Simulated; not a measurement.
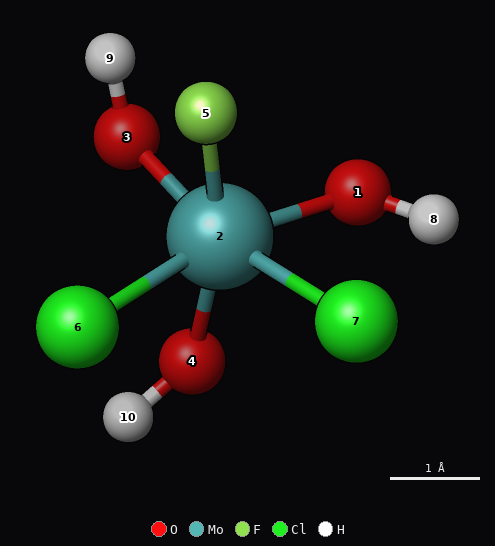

Figure 1. The input geometry (ball-and-stick view, seen on its broad side; atoms are numbered from 1 in the order of the input). Sticks mark near contacts. Bond lengths as drawn: Cl–Mo 2.33 to 2.36 Å, F–Mo 1.87 Å, H–O 0.96 to 0.97 Å and Mo–O 1.84 to 1.85 Å.

## Run report: MoH3Cl2O3F, molecular dynamics (part 1 of 2)

System: MoH3Cl2O3F, SMILES [OH][Mo]([OH])([OH])([F])([Cl])[Cl].
Method: RKS PBE-d3bjatm/def2-SVP.

The geometry comes from this level: PBE0-D4/def2-TZVP. Figures and captions count atoms from 1; the log counts them from 0 in places.

Input file
```yaml
crystal:
  periodic: [false, false, false]
  atoms:
    - {symbol: O, position_ang: [-0.733822, -1.607971, -0.269126]}
    - {symbol: Mo, position_ang: [-0.079441, 0.088389, 0.045661]}
    - {symbol: O, position_ang: [1.155558, -0.494377, 1.300387]}
    - {symbol: O, position_ang: [1.164347, -0.000184, -1.304275]}
    - {symbol: F, position_ang: [-1.043893, 0.522420, 1.583252]}
    - {symbol: Cl, position_ang: [0.387534, 2.370891, -0.013041]}
    - {symbol: Cl, position_ang: [-2.012067, 0.666026, -1.172796]}
    - {symbol: H, position_ang: [-1.506630, -1.751890, -0.829430]}
    - {symbol: H, position_ang: [0.910747, -0.501740, 2.234202]}
    - {symbol: H, position_ang: [1.757676, 0.708427, -1.574834]}
basis:
  gaussian: {orbitals: def2-SVP}
hamiltonian: {xc: {name: PBE}, dispersion: d3bjatm}
md: {timestep: 0.5 fs, n_steps: 20, ensemble: nvt_nose_hoover, temperature: 500, initial_velocities: maxwell_boltzmann, seed: 690}
```

Hardware: 4 threads of Arm Neoverse V2, 23 GiB of memory available, shared host.

Launch command:
```bash
dft run in.yaml --threads 4 --pin off --events-out ev --progress --plain --max-ram 11315MiB
```

Output
```
Functional definition: PBE
  name "PBE"
  cite "Perdew, Burke & Ernzerhof, Phys. Rev. Lett. 77, 3865 (1996) doi:10.1103/PhysRevLett.77.3865"
  parent pbe
  parameter kappa = 0.804
  parameter beta = 0.06672455060314922
  exchange = pbe_x(kappa = kappa, mu = beta*pi^2/3)
  correlation = pbe_c(beta = beta)
1444 factors; their error is unknown
mean field evaluation 1: about -35760.6300 eV, gradient 1.1e2 eV
mean field evaluation 2: about -35418.0134 eV, gradient 3.5e2 eV
mean field evaluation 4: about -35774.3560 eV, gradient 5.7e1 eV
mean field evaluation 8: about -35780.7156 eV, gradient 3.8e0 eV
mean field evaluation 16: about -35780.6917 eV, gradient 2.7e-2 eV
mean field -35780.69170863 eV, -1314.9161672682 hartree, gradient 1.6e-5 eV, S^2 0.000000; 0 other end points of the search recorded, 0 dependent functions left out
the calculation of the forces begins
reference -35780.69178394 eV, -1314.9161700358 hartree; 42, 42 occupied and 96, 96 virtual orbitals, 1444 factors
md step     0: t =     0.00 fs  T =   500.0 K  F+E_penalty+E_count = -35781.03019769 eV  E_kin = 0.517040 eV  conserved = -35780.51315769 eV  (37 SCF iters)
these checks for a lower state are left out or cut short: starts, cluster_reference, orbital_swaps, neighbouring_geometries, increment
1444 factors; their error is unknown
mean field evaluation 32: about -35780.6925 eV, gradient 2.5e-5 eV
mean field -35780.69252958 eV, -1314.9161974376 hartree, gradient 2.5e-5 eV, S^2 0.000000; 0 other end points of the search recorded, 0 dependent functions left out
[... from here on the field's lines of each further geometry are left out, up to the last ...]
md step     1: t =     0.50 fs  T =   501.2 K  F+E_penalty+E_count = -35781.03111711 eV  E_kin = 0.518247 eV  conserved = -35780.51286970 eV  (37 SCF iters, 7 dispersion substeps)
md step     2: t =     1.00 fs  T =   480.2 K  F+E_penalty+E_count = -35781.00854768 eV  E_kin = 0.496595 eV  conserved = -35780.51195265 eV  (37 SCF iters, 7 dispersion substeps)
md step     3: t =     1.50 fs  T =   449.1 K  F+E_penalty+E_count = -35780.97548891 eV  E_kin = 0.464455 eV  conserved = -35780.51103495 eV  (37 SCF iters, 7 dispersion substeps)
md step     4: t =     2.00 fs  T =   420.9 K  F+E_penalty+E_count = -35780.94570774 eV  E_kin = 0.435193 eV  conserved = -35780.51051869 eV  (36 SCF iters, 7 dispersion substeps)
md step     5: t =     2.50 fs  T =   403.3 K  F+E_penalty+E_count = -35780.92747141 eV  E_kin = 0.417050 eV  conserved = -35780.51043258 eV  (37 SCF iters, 7 dispersion substeps)
md step     6: t =     3.00 fs  T =   398.4 K  F+E_penalty+E_count = -35780.92260386 eV  E_kin = 0.412007 eV  conserved = -35780.51061808 eV  (37 SCF iters, 7 dispersion substeps)
md step     7: t =     3.50 fs  T =   403.8 K  F+E_penalty+E_count = -35780.92849761 eV  E_kin = 0.417578 eV  conserved = -35780.51095512 eV  (37 SCF iters, 7 dispersion substeps)
md step     8: t =     4.00 fs  T =   414.4 K  F+E_penalty+E_count = -35780.93990525 eV  E_kin = 0.428544 eV  conserved = -35780.51141559 eV  (37 SCF iters, 7 dispersion substeps)
md step     9: t =     4.50 fs  T =   423.3 K  F+E_penalty+E_count = -35780.94961956 eV  E_kin = 0.437729 eV  conserved = -35780.51196718 eV  (37 SCF iters, 7 dispersion substeps)
md step    10: t =     5.00 fs  T =   422.6 K  F+E_penalty+E_count = -35780.94932360 eV  E_kin = 0.436974 eV  conserved = -35780.51245302 eV  (37 SCF iters, 7 dispersion substeps)
md step    11: t =     5.50 fs  T =   406.0 K  F+E_penalty+E_count = -35780.93222804 eV  E_kin = 0.419786 eV  conserved = -35780.51257516 eV  (37 SCF iters, 7 dispersion substeps)
md step    12: t =     6.00 fs  T =   373.0 K  F+E_penalty+E_count = -35780.89757489 eV  E_kin = 0.385678 eV  conserved = -35780.51206135 eV  (37 SCF iters, 7 dispersion substeps)
md step    13: t =     6.50 fs  T =   332.2 K  F+E_penalty+E_count = -35780.85435528 eV  E_kin = 0.343567 eV  conserved = -35780.51098575 eV  (37 SCF iters, 7 dispersion substeps)
md step    14: t =     7.00 fs  T =   299.6 K  F+E_penalty+E_count = -35780.81956699 eV  E_kin = 0.309832 eV  conserved = -35780.50996780 eV  (36 SCF iters, 7 dispersion substeps)
md step    15: t =     7.50 fs  T =   289.3 K  F+E_penalty+E_count = -35780.80867923 eV  E_kin = 0.299133 eV  conserved = -35780.50981697 eV  (37 SCF iters, 7 dispersion substeps)
md step    16: t =     8.00 fs  T =   303.0 K  F+E_penalty+E_count = -35780.82380735 eV  E_kin = 0.313349 eV  conserved = -35780.51077546 eV  (38 SCF iters, 7 dispersion substeps)
md step    17: t =     8.50 fs  T =   327.4 K  F+E_penalty+E_count = -35780.85037796 eV  E_kin = 0.338554 eV  conserved = -35780.51219543 eV  (37 SCF iters, 7 dispersion substeps)
md step    18: t =     9.00 fs  T =   342.3 K  F+E_penalty+E_count = -35780.86666487 eV  E_kin = 0.353996 eV  conserved = -35780.51310407 eV  (37 SCF iters, 7 dispersion substeps)
md step    19: t =     9.50 fs  T =   334.4 K  F+E_penalty+E_count = -35780.85823446 eV  E_kin = 0.345748 eV  conserved = -35780.51299305 eV  (37 SCF iters, 7 dispersion substeps)
the calculation of the forces begins
reference -35780.48597914 eV, -1314.9086068488 hartree; 42, 42 occupied and 96, 96 virtual orbitals, 1444 factors
1444 factors; their error is unknown
mean field -35780.48590354 eV, -1314.9086040708 hartree, gradient 2.7e-5 eV, S^2 0.000000; 1 other end points of the search recorded, 0 dependent functions left out
the calculation of the forces begins
reference -35780.48597914 eV, -1314.9086068488 hartree; 42, 42 occupied and 96, 96 virtual orbitals, 1444 factors
md step    20: t =    10.00 fs  T =   304.0 K  F+E_penalty+E_count = -35780.82585700 eV  E_kin = 0.314360 eV  conserved = -35780.51207494 eV  (37 SCF iters, 7 dispersion substeps)
```

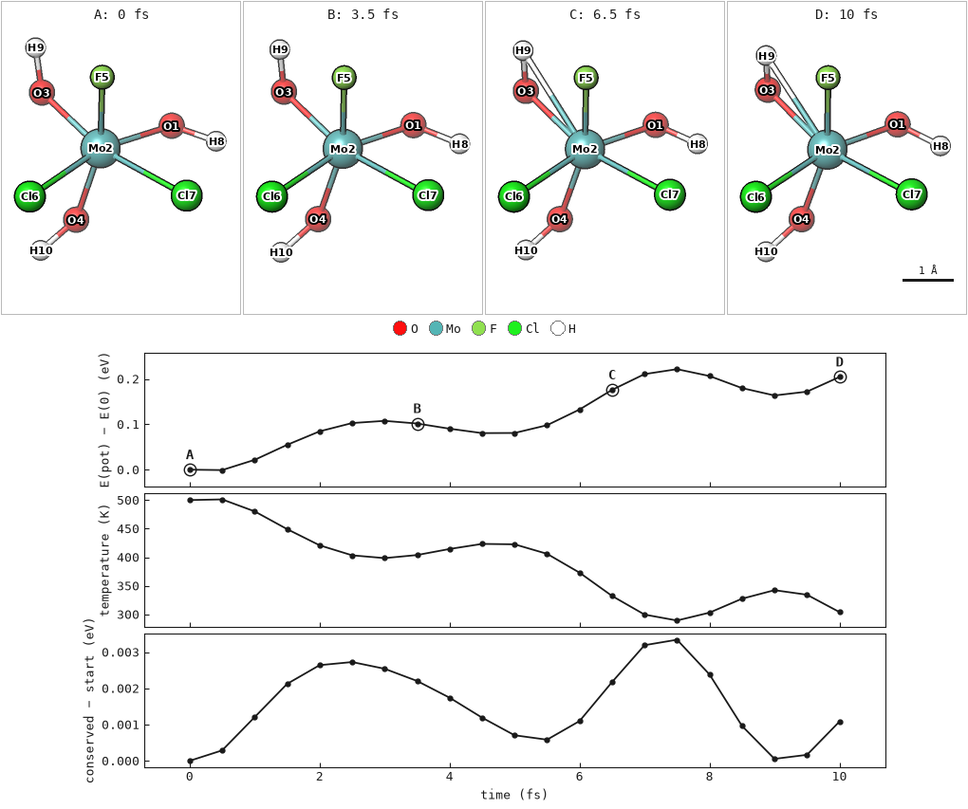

Figure 2. Frames of the molecular dynamics (ball-and-stick, seen on its broad side) above the curves, on which the letters mark them. The trajectory kept here has 21 frames over 10 fs. The temperature starts at 500 K, ranges from 289 to 501 K and averages 339 K over the second half. The potential energy ends 0.204 eV above its first value. The conserved quantity stays within 0.0033 eV. After an unweighted best fit of the last frame on the first, the root-mean-square displacement is 0.12 Å, and H9 has moved furthest (0.31 Å).

```
Total energy: -35780.82593260 eV, -1314.9210999080 hartree
Atom 0 at    -0.687522    -1.685977    -0.259144 Å, force    -0.402247     0.622289    -0.422624 eV/Å
Atom 1 at    -0.098005     0.109129     0.024592 Å, force     1.262107    -1.752458    -0.235289 eV/Å
Atom 2 at     1.148957    -0.515402     1.357700 Å, force     0.315069     0.088928    -1.883393 eV/Å
Atom 3 at     1.197650    -0.035843    -1.295271 Å, force     0.612290     0.608924    -0.646153 eV/Å
Atom 4 at    -1.017953     0.494303     1.570695 Å, force    -0.941551     0.425919     1.282643 eV/Å
Atom 5 at     0.391690     2.367083    -0.014421 Å, force     0.283601     0.702886    -0.015287 eV/Å
Atom 6 at    -2.008947     0.680861    -1.136342 Å, force    -0.683197     0.003440    -0.527123 eV/Å
Atom 7 at    -1.435012    -1.736628    -0.910490 Å, force     0.347310    -0.170951     0.329691 eV/Å
Atom 8 at     0.680363    -0.218228     2.130244 Å, force    -0.429633     0.101139     1.826237 eV/Å
Atom 9 at     1.780032     0.715383    -1.592174 Å, force    -0.363749    -0.630117     0.291298 eV/Å
Dipole moment:     0.176505    -0.088519    -0.212922 e Å
```

Trajectory as extended XYZ (Å, eV, eV/Å), 21 frames, from step=0 to step=20
```
10
Properties=species:S:1:pos:R:3:forces:R:3 step=0 time_fs=0.0 energy=-35781.03020 temperature=500.0
O    -0.7338   -1.6080   -0.2691    0.3390  -0.7288   0.3450
Mo   -0.0794    0.0884    0.0457   -0.4026   0.4960   0.0038
O     1.1556   -0.4944    1.3004    0.8124  -0.2795  -0.1595
O     1.1643   -0.0002   -1.3043    0.1560  -0.6152  -0.4744
F    -1.0439    0.5224    1.5833   -0.3729   0.0839   0.5271
Cl    0.3875    2.3709   -0.0130    0.1689   0.5210   0.0157
Cl   -2.0121    0.6660   -1.1728   -0.3836   0.1045  -0.2994
H    -1.5066   -1.7519   -0.8294   -0.6160  -0.1122  -0.4447
H     0.9107   -0.5017    2.2342   -0.1733  -0.0084   0.7222
H     1.7577    0.7084   -1.5748    0.4720   0.5387  -0.2359
10
Properties=species:S:1:pos:R:3:forces:R:3 step=1 time_fs=0.5 energy=-35781.03112 temperature=501.2
O    -0.7305   -1.6112   -0.2680   -0.2705  -0.7892  -0.1039
Mo   -0.0804    0.0895    0.0446   -0.3236   0.3627  -0.0198
O     1.1549   -0.4956    1.3031    0.9125  -0.2550  -0.6929
O     1.1647   -0.0025   -1.3026    0.6638  -0.0278  -0.7252
F    -1.0418    0.5207    1.5814   -0.4176   0.1132   0.6038
Cl    0.3876    2.3703   -0.0131    0.1751   0.5490   0.0129
Cl   -2.0116    0.6667   -1.1707   -0.4141   0.1027  -0.3215
H    -1.5139   -1.7519   -0.8417   -0.0003   0.0039   0.0036
H     0.8950   -0.4823    2.2227   -0.3038  -0.0096   1.2413
H     1.7658    0.7189   -1.5798   -0.0214  -0.0500   0.0016
10
Properties=species:S:1:pos:R:3:forces:R:3 step=2 time_fs=1.0 energy=-35781.00855 temperature=480.2
O    -0.7273   -1.6146   -0.2668   -0.8095  -0.8270  -0.5095
Mo   -0.0814    0.0907    0.0436   -0.2412   0.2262  -0.0462
O     1.1545   -0.4969    1.3058    0.9739  -0.2451  -1.0329
O     1.1652   -0.0048   -1.3010    1.1072   0.4910  -0.9491
F    -1.0397    0.5190    1.5797   -0.4629   0.1426   0.6806
Cl    0.3877    2.3697   -0.0132    0.1813   0.5765   0.0102
Cl   -2.0111    0.6674   -1.1686   -0.4449   0.1007  -0.3434
H    -1.5212   -1.7519   -0.8539    0.5465   0.1009   0.4095
H     0.8785   -0.4628    2.2142   -0.3965   0.0046   1.5654
H     1.7739    0.7292   -1.5847   -0.4539  -0.5704   0.2155
10
Properties=species:S:1:pos:R:3:forces:R:3 step=3 time_fs=1.5 energy=-35780.97549 temperature=449.1
O    -0.7241   -1.6182   -0.2658   -1.2339  -0.8354  -0.8372
Mo   -0.0824    0.0918    0.0426   -0.1555   0.0885  -0.0745
O     1.1541   -0.4982    1.3082    0.9627  -0.2335  -1.1106
O     1.1658   -0.0071   -1.2996    1.4507   0.8996  -1.1272
F    -1.0377    0.5173    1.5780   -0.5091   0.1717   0.7568
Cl    0.3878    2.3692   -0.0132    0.1878   0.6026   0.0074
Cl   -2.0106    0.6681   -1.1666   -0.4747   0.0985  -0.3645
H    -1.5272   -1.7516   -0.8651    0.9802   0.1710   0.7381
H     0.8611   -0.4434    2.2095   -0.4178   0.0173   1.6243
H     1.7809    0.7381   -1.5891   -0.7902  -0.9804   0.3872
10
Properties=species:S:1:pos:R:3:forces:R:3 step=4 time_fs=2.0 energy=-35780.94571 temperature=420.9
O    -0.7212   -1.6218   -0.2648   -1.5283  -0.8134  -1.0728
Mo   -0.0834    0.0930    0.0416   -0.0665  -0.0485  -0.1034
O     1.1540   -0.4995    1.3105    0.8600  -0.2015  -0.9202
O     1.1666   -0.0092   -1.2983    1.6815   1.1827  -1.2511
F    -1.0358    0.5156    1.5765   -0.5562   0.2003   0.8318
Cl    0.3879    2.3687   -0.0133    0.1946   0.6265   0.0049
Cl   -2.0102    0.6688   -1.1646   -0.5026   0.0960  -0.3839
H    -1.5308   -1.7510   -0.8746    1.2846   0.2123   0.9748
H     0.8427   -0.4239    2.2086   -0.3490   0.0099   1.4111
H     1.7860    0.7447   -1.5926   -1.0181  -1.2644   0.5089
10
Properties=species:S:1:pos:R:3:forces:R:3 step=5 time_fs=2.5 energy=-35780.92747 temperature=403.3
O    -0.7184   -1.6256   -0.2640   -1.6919  -0.7630  -1.2134
Mo   -0.0844    0.0941    0.0406    0.0258  -0.1832  -0.1318
O     1.1539   -0.5009    1.3127    0.6701  -0.1368  -0.5223
O     1.1677   -0.0111   -1.2973    1.7989   1.3392  -1.3184
F    -1.0339    0.5140    1.5750   -0.6041   0.2279   0.9046
Cl    0.3880    2.3682   -0.0134    0.2017   0.6476   0.0026
Cl   -2.0098    0.6696   -1.1626   -0.5278   0.0931  -0.4012
H    -1.5314   -1.7498   -0.8818    1.4587   0.2257   1.1163
H     0.8234   -0.4043    2.2111   -0.1948  -0.0298   0.9851
H     1.7887    0.7483   -1.5948   -1.1366  -1.4208   0.5784
```

The run behind this (10 atoms in its input) took 37 s of wall time on 4 threads of Arm Neoverse V2. The machine was shared with other jobs. The program was a development build.
